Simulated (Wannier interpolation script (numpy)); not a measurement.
# The intrinsic spin Hall effect of NbC

Niobocarbide (NbC) (space group Fm3̄m, No. 225); a = 4.469 Å. Bands with spin–orbit coupling from PBE in the unnamed code were turned into Wannier functions on 5 × 5 × 5 k-points and interpolated to 80 × 80 × 80 for the sum, with Fermi occupations at 300 K. Here σ^z_xy means spin along z carried along x by a field along y, in units of (ħ/e) S/cm; papers that use ħ/2e print twice the number. In this cubic crystal one number holds for every such set of perpendicular axes, up to the sign.

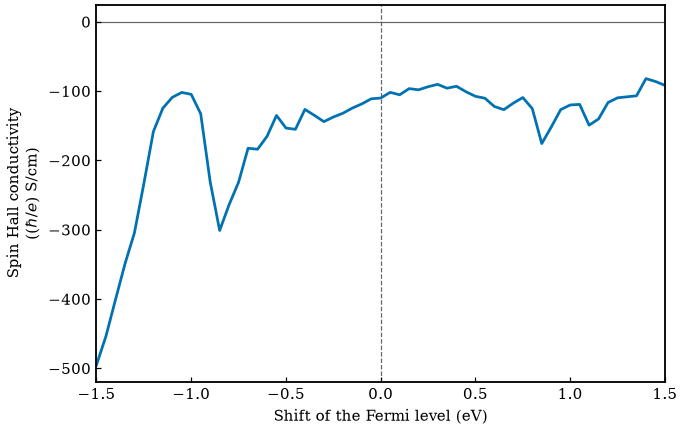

At the Fermi level the spin Hall conductivity is −110 (ħ/e) S/cm. Within 0.1 eV to either side it lies between −119 and −102 (ħ/e) S/cm. It keeps its sign over the range shown. The curve lies farthest from zero at −1.50 eV, the edge of the range, with −495 (ħ/e) S/cm. Other potentials or Wannier functions can move such values by a tenth or more. Small kinks in the curve can come from the finite mesh. Shifting the Fermi level leaves the bands as they are, which real doping does only roughly. Only the intrinsic part is computed, which comes from the bands of the perfect crystal; scattering at impurities adds to it in experiment.

Cost of the run (Wannier interpolation script, sums over meshes up to 80×80×80, PBE, spin-orbit, NbC, 2 atoms, k-mesh 5×5×5, cutoff 420 eV): 31 s of wall time on 2 threads of Arm Neoverse V2, shared host. The earlier runs whose files it reads are not counted.
